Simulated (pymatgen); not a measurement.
# VS₂ seen with X-rays and with neutrons

VS₂ (space group P3̄m1, No. 164), a = 3.270 Å and c = 5.933 Å (computed by DFT). Both patterns were computed from this one structure by kinematic theory, for Cu Kα radiation (1.5418 Å) and neutrons of 1 Å (nuclear scattering alone). The axis d doesn’t depend on the wavelength, so lines of the same planes stand at the same place.

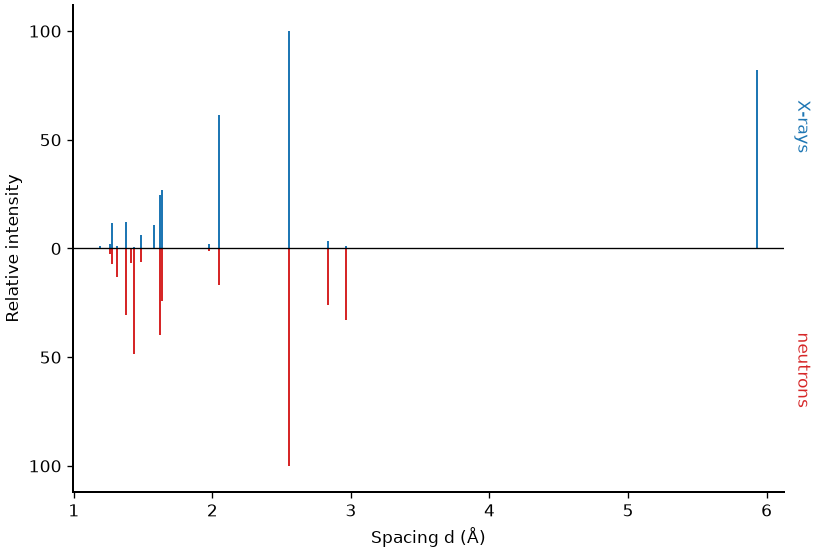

(011), at d = 2.555 Å, is the strongest line with both in the range shown. (112) goes from 1 % with X-rays to 49 % with neutrons. (012) goes from 61 % with X-rays to 17 % with neutrons. X-rays scatter from electrons, so V with 23 of them outweighs S with 16, and the atoms' scattering falls off towards small d. Neutrons scatter from nuclei, without such a fall-off, and with scattering lengths that have nothing to do with the number of electrons: −0.4 fm for V and 2.8 fm for S. The negative sign of V means a phase opposite to that of the other nuclei. Both patterns are scaled to their strongest line in the range shown; lines under about 0.5 % are missing.

Wall times of the underlying runs (pymatgen, VS2), all on 1 thread of Arm Neoverse V2, shared host:

| run | wall time |
| --- | --- |
| X-ray powder pattern | 1.2 s |
| neutron powder pattern | 1.3 s |
